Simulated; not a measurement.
# CH₇BN₂O: a spread of methods and bases

Aim: run CH₇BN₂O under a spread of inputs, and see what each costs and gives.

Program: an electronic-structure code, Gaussian basis. Level of theory: the settings change from run to run. These are calculated values, not measurements.

## (1) The geometry

The structure was relaxed beforehand with PBE0-D4 in a triple-zeta def2 set.

12 atoms, charge 0, spin multiplicity 1.

Atoms are counted from 1 here; the program's logs count them from 0.

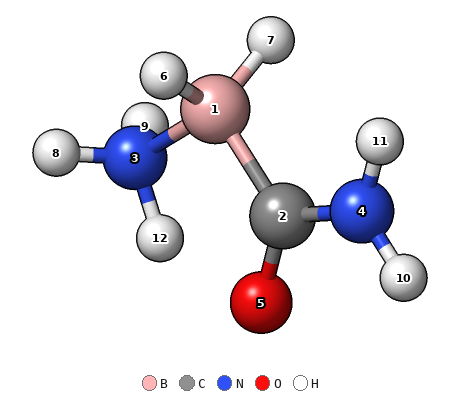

The structure; boron pink, carbon grey, nitrogen blue, oxygen red, hydrogen white; atoms are numbered from 1 in the order of the file.

## (2) SVWN5/ANO-RCC-VTZP

Set apart from the defaults: unrestricted orbitals.

in.yaml reads:

```yaml
crystal:
  periodic: [false, false, false]
  atoms:
    - {symbol: B, position_ang: [-0.726172, -0.352197, 0.008814]}
    - {symbol: C, position_ang: [0.668843, 0.277389, -0.515667]}
    - {symbol: N, position_ang: [-0.541991, -0.149370, 1.595842]}
    - {symbol: N, position_ang: [0.944627, 0.300588, -1.831397]}
    - {symbol: O, position_ang: [1.484035, 0.740705, 0.297914]}
    - {symbol: H, position_ang: [-1.685562, 0.281616, -0.370881]}
    - {symbol: H, position_ang: [-0.824869, -1.532607, -0.242081]}
    - {symbol: H, position_ang: [-1.237458, 0.453555, 2.016344]}
    - {symbol: H, position_ang: [-0.505399, -1.015659, 2.117785]}
    - {symbol: H, position_ang: [1.811550, 0.695713, -2.155942]}
    - {symbol: H, position_ang: [0.291891, -0.072200, -2.495637]}
    - {symbol: H, position_ang: [0.397606, 0.317365, 1.608905]}
basis:
  gaussian: {orbitals: ANO-RCC-VTZP}
magnetization: {spin_polarized: true, initial_magnetization: 0}
hamiltonian: {xc: {name: SVWN5}}
output: {forces: true}
```

Command:

```
$ dft run in.yaml --threads 4 --pin off --events-out ev --progress --plain --max-ram 10444MiB
```

Log (excerpt; [...] marks lines left out):

```text
Functional definition: SVWN5
  name "SVWN5"
  cite "Dirac, Proc. Camb. Phil. Soc. 26, 376 (1930) doi:10.1017/S0305004100016108"
  cite "Slater, Phys. Rev. 81, 385 (1951) doi:10.1103/PhysRev.81.385"
  cite "Vosko, Wilk & Nusair, Can. J. Phys. 58, 1200 (1980) doi:10.1139/p80-159"
[...]
1578 factors; their error is unknown
[...]
mean field -6805.78389275 eV, -250.1079449325 hartree, gradient 2.0e-5 eV, S^2 0.000000; 0 other end points of the search recorded, 0 dependent functions left out
[...]
reference -6805.78395432 eV, -250.1079471953 hartree; 20, 20 occupied and 228, 228 virtual orbitals, 1578 factors
Total energy: -6805.78395432 eV, -250.1079471953 hartree
Relativity: scalar
Atom 0 at    -0.726172    -0.352197     0.008814 Å, force     0.387072     0.205798     0.304947 eV/Å
Atom 1 at     0.668843     0.277389    -0.515667 Å, force    -0.440515    -0.230128    -0.217941 eV/Å
Atom 2 at    -0.541991    -0.149370     1.595842 Å, force    -0.222702    -0.157710    -0.682457 eV/Å
Atom 3 at     0.944627     0.300588    -1.831397 Å, force    -0.131102    -0.009559     0.639202 eV/Å
Atom 4 at     1.484035     0.740705     0.297914 Å, force     0.070599     0.056550     0.291300 eV/Å
Atom 5 at    -1.685562     0.281616    -0.370881 Å, force    -0.077050     0.048631    -0.052239 eV/Å
Atom 6 at    -0.824869    -1.532607    -0.242081 Å, force    -0.006985    -0.096273    -0.041318 eV/Å
Atom 7 at    -1.237458     0.453555     2.016344 Å, force    -0.317886     0.275192     0.154669 eV/Å
Atom 8 at    -0.505399    -1.015659     2.117785 Å, force     0.016022    -0.399780     0.201373 eV/Å
Atom 9 at     1.811550     0.695713    -2.155942 Å, force     0.465019     0.215050    -0.136339 eV/Å
Atom 10 at     0.291891    -0.072200    -2.495637 Å, force    -0.365444    -0.204308    -0.320862 eV/Å
Atom 11 at     0.397606     0.317365     1.608905 Å, force     0.622973     0.296535    -0.140338 eV/Å
Dipole moment:    -0.250103    -0.111069     0.256242 e Å
```

Wall time 4.5 s (4 threads of AMD EPYC 7B13, shared host).

Largest force 0.735 eV/Å, dipole 1.80 D, ⟨S²⟩ 0.000.

## (3) BHLYP/def2-TZVPD

Options: charge +1, multiplicity 2, D4 dispersion, the search for lower states set to light.

Edit in.yaml of step 2 so:

```diff
@@ -16,5 +16,7 @@
 basis:
-  gaussian: {orbitals: ANO-RCC-VTZP}
-magnetization: {spin_polarized: true, initial_magnetization: 0}
-hamiltonian: {xc: {name: SVWN5}}
+  gaussian: {orbitals: def2-TZVPD}
+total_charge: 1
+magnetization: {spin_polarized: true, initial_magnetization: 1}
+hamiltonian: {xc: {name: BHLYP}, dispersion: d4}
+scf: {lower_state_search: light}
 output: {forces: true}
```

Same command.

Log (excerpt; [...] marks lines left out):

```text
Functional definition: BHLYP
  name "BHLYP"
  cite "Becke, J. Chem. Phys. 98, 1372 (1993) doi:10.1063/1.464304"
  cite "Becke, Phys. Rev. A 38, 3098 (1988) doi:10.1103/PhysRevA.38.3098"
  cite "Lee, Yang & Parr, Phys. Rev. B 37, 785 (1988) doi:10.1103/PhysRevB.37.785"
[...]
1386 factors; their error is unknown
[...]
mean field -6845.70083231 eV, -251.5748654046 hartree, gradient 8.8e-6 eV, S^2 0.758341; 2 other end points of the search recorded, 0 dependent functions left out
[...]
reference -6845.70101158 eV, -251.5748719928 hartree; 20, 19 occupied and 231, 232 virtual orbitals, 1386 factors
Total energy: -6845.89636280 eV, -251.5820510177 hartree
Atom 0 at    -0.726172    -0.352197     0.008814 Å, force    -1.490778    -0.626829     1.069884 eV/Å
Atom 1 at     0.668843     0.277389    -0.515667 Å, force     1.527132     0.407058    -4.055722 eV/Å
Atom 2 at    -0.541991    -0.149370     1.595842 Å, force     1.085341     0.523334    -0.016520 eV/Å
Atom 3 at     0.944627     0.300588    -1.831397 Å, force    -0.235510     0.066770     2.140774 eV/Å
Atom 4 at     1.484035     0.740705     0.297914 Å, force    -0.340750    -0.202883    -0.475804 eV/Å
Atom 5 at    -1.685562     0.281616    -0.370881 Å, force     0.733423     0.032628    -0.124182 eV/Å
Atom 6 at    -0.824869    -1.532607    -0.242081 Å, force     0.498705     0.534114    -0.158795 eV/Å
Atom 7 at    -1.237458     0.453555     2.016344 Å, force     0.174113    -0.061913    -0.010927 eV/Å
Atom 8 at    -0.505399    -1.015659     2.117785 Å, force     0.050299     0.175881    -0.024555 eV/Å
Atom 9 at     1.811550     0.695713    -2.155942 Å, force    -0.200600    -0.101796    -0.046891 eV/Å
Atom 10 at     0.291891    -0.072200    -2.495637 Å, force     0.020680     0.024821     0.174184 eV/Å
Atom 11 at     0.397606     0.317365     1.608905 Å, force    -1.822056    -0.771185     1.528555 eV/Å
Dipole moment:    -0.024838    -0.008142     0.150540 e Å
```

Wall time 14 s (4 threads of AMD EPYC 7B13, shared host); peak memory 1.1 GiB.

Largest force 4.353 eV/Å, ⟨S²⟩ 0.758.

## (4) SVWN5/aug-pcseg-2

Edit in.yaml of step 3 so:

```diff
@@ -16,7 +16,4 @@
 basis:
-  gaussian: {orbitals: def2-TZVPD}
-total_charge: 1
-magnetization: {spin_polarized: true, initial_magnetization: 1}
-hamiltonian: {xc: {name: BHLYP}, dispersion: d4}
-scf: {lower_state_search: light}
+  gaussian: {orbitals: aug-pcseg-2}
+hamiltonian: {xc: {name: SVWN5}}
 output: {forces: true}
```

Launched as before.

Log (excerpt; [...] marks lines left out):

```text
Functional definition: SVWN5
  name "SVWN5"
  cite "Dirac, Proc. Camb. Phil. Soc. 26, 376 (1930) doi:10.1017/S0305004100016108"
  cite "Slater, Phys. Rev. 81, 385 (1951) doi:10.1103/PhysRev.81.385"
  cite "Vosko, Wilk & Nusair, Can. J. Phys. 58, 1200 (1980) doi:10.1139/p80-159"
[...]
1394 factors; their error is unknown
[...]
mean field -6801.91420590 eV, -249.9657365639 hartree, gradient 5.7e-5 eV, S^2 0.000000; 0 other end points of the search recorded, 0 dependent functions left out
[...]
reference -6801.91427534 eV, -249.9657391155 hartree; 20, 20 occupied and 371, 371 virtual orbitals, 1394 factors
Total energy: -6801.91427534 eV, -249.9657391155 hartree
Atom 0 at    -0.726172    -0.352197     0.008814 Å, force     0.392008     0.210221     0.332361 eV/Å
Atom 1 at     0.668843     0.277389    -0.515667 Å, force    -0.459246    -0.238962    -0.216723 eV/Å
Atom 2 at    -0.541991    -0.149370     1.595842 Å, force    -0.218479    -0.156679    -0.698665 eV/Å
Atom 3 at     0.944627     0.300588    -1.831397 Å, force    -0.125999    -0.008791     0.618525 eV/Å
Atom 4 at     1.484035     0.740705     0.297914 Å, force     0.095330     0.070311     0.313928 eV/Å
Atom 5 at    -1.685562     0.281616    -0.370881 Å, force    -0.088854     0.055552    -0.056355 eV/Å
Atom 6 at    -0.824869    -1.532607    -0.242081 Å, force    -0.008656    -0.110223    -0.043813 eV/Å
Atom 7 at    -1.237458     0.453555     2.016344 Å, force    -0.325853     0.277501     0.155369 eV/Å
Atom 8 at    -0.505399    -1.015659     2.117785 Å, force     0.012911    -0.407433     0.202827 eV/Å
Atom 9 at     1.811550     0.695713    -2.155942 Å, force     0.474977     0.219563    -0.139832 eV/Å
Atom 10 at     0.291891    -0.072200    -2.495637 Å, force    -0.374497    -0.209384    -0.329395 eV/Å
Atom 11 at     0.397606     0.317365     1.608905 Å, force     0.626355     0.298326    -0.138229 eV/Å
Dipole moment:    -0.245055    -0.107984     0.263071 e Å
```

Wall time 3.1 s (4 threads of AMD EPYC 7B13, shared host); peak memory 0.65 GiB.

Largest force 0.749 eV/Å, dipole 1.80 D.

## (5) BHLYP/6-31G

Set apart from the defaults: relativity set to scalar, the search for lower states set to off.

Edit in.yaml of step 4 so:

```diff
@@ -16,4 +16,5 @@
 basis:
-  gaussian: {orbitals: aug-pcseg-2}
-hamiltonian: {xc: {name: SVWN5}}
+  gaussian: {orbitals: 6-31G}
+hamiltonian: {xc: {name: BHLYP}, pseudopotentials: {relativity: scalar}}
+scf: {lower_state_search: off}
 output: {forces: true}
```

The command is unchanged.

Log (excerpt; [...] marks lines left out):

```text
Functional definition: BHLYP
  name "BHLYP"
  cite "Becke, J. Chem. Phys. 98, 1372 (1993) doi:10.1063/1.464304"
  cite "Becke, Phys. Rev. A 38, 3098 (1988) doi:10.1103/PhysRevA.38.3098"
  cite "Lee, Yang & Parr, Phys. Rev. B 37, 785 (1988) doi:10.1103/PhysRevB.37.785"
[...]
816 factors; integrals over basis functions are off by at most 1.9e-4 eV
[...]
mean field -6852.73831201 eV, -251.8334880134 hartree, gradient 2.7e-6 eV, S^2 0.000000; 0 other end points of the search recorded, 0 dependent functions left out
[...]
reference -6852.73846325 eV, -251.8334935715 hartree; 20, 20 occupied and 39, 39 virtual orbitals, 816 factors
Total energy: -6852.73846325 eV, -251.8334935715 hartree
Relativity: scalar
Atom 0 at    -0.726172    -0.352197     0.008814 Å, force    -0.110226    -0.074495    -0.356980 eV/Å
[...]
Atom 4 at     1.484035     0.740705     0.297914 Å, force     0.987330     0.570585     1.109967 eV/Å
Atom 5 at    -1.685562     0.281616    -0.370881 Å, force     0.158098    -0.121862     0.053256 eV/Å
Atom 6 at    -0.824869    -1.532607    -0.242081 Å, force     0.007843     0.205100     0.030802 eV/Å
Atom 7 at    -1.237458     0.453555     2.016344 Å, force     0.061732    -0.096664    -0.177541 eV/Å
Atom 8 at    -0.505399    -1.015659     2.117785 Å, force    -0.034045     0.086211    -0.188409 eV/Å
Atom 9 at     1.811550     0.695713    -2.155942 Å, force    -0.275097    -0.129218     0.067108 eV/Å
Atom 10 at     0.291891    -0.072200    -2.495637 Å, force     0.249004     0.134263     0.160323 eV/Å
Atom 11 at     0.397606     0.317365     1.608905 Å, force    -0.246102    -0.114071     0.068854 eV/Å
Dipole moment:    -0.311106    -0.137339     0.307798 e Å
Checks for a lower state left out: stability, starts, cluster_reference, orbital_swaps, neighbouring_geometries, increment
```

Wall time 0.6 s (4 threads of AMD EPYC 7B13, shared host).

Largest force 1.594 eV/Å, dipole 2.20 D.

## (6) PBEsol/STO-3G

This run has the search for lower states set to light.

Edit in.yaml of step 5 so:

```diff
@@ -16,5 +16,4 @@
 basis:
-  gaussian: {orbitals: 6-31G}
-hamiltonian: {xc: {name: BHLYP}, pseudopotentials: {relativity: scalar}}
-scf: {lower_state_search: off}
-output: {forces: true}
+  gaussian: {orbitals: STO-3G}
+hamiltonian: {xc: {name: PBEsol}}
+scf: {lower_state_search: light}
```

Same command.

Log:

```text
Functional definition: PBEsol
  name "PBEsol"
  cite "Perdew et al., Phys. Rev. Lett. 100, 136406 (2008) doi:10.1103/PhysRevLett.100.136406"
  cite "Perdew, Burke & Ernzerhof, Phys. Rev. Lett. 77, 3865 (1996) doi:10.1103/PhysRevLett.77.3865"
  parent pbesol
  exchange = pbesol_x
  correlation = pbesol_c
454 factors; integrals over basis functions are off by at most 8.9e-5 eV
mean field evaluation 1: about -6729.2894 eV, gradient 2.2e1 eV
mean field evaluation 2: about -6720.7921 eV, gradient 6.4e1 eV
mean field evaluation 4: about -6730.8520 eV, gradient 3.5e0 eV
mean field evaluation 8: about -6730.7698 eV, gradient 4.2e-2 eV
mean field -6730.76979190 eV, -247.3512275728 hartree, gradient 9.2e-6 eV, S^2 0.000000; 0 other end points of the search recorded, 0 dependent functions left out
reference -6730.76981669 eV, -247.3512284839 hartree; 20, 20 occupied and 12, 12 virtual orbitals, 454 factors
Total energy: -6730.76981669 eV, -247.3512284839 hartree
```

Wall time 0.35 s (4 threads of AMD EPYC 7B13, shared host).

(Continued in part 2 of 2.)
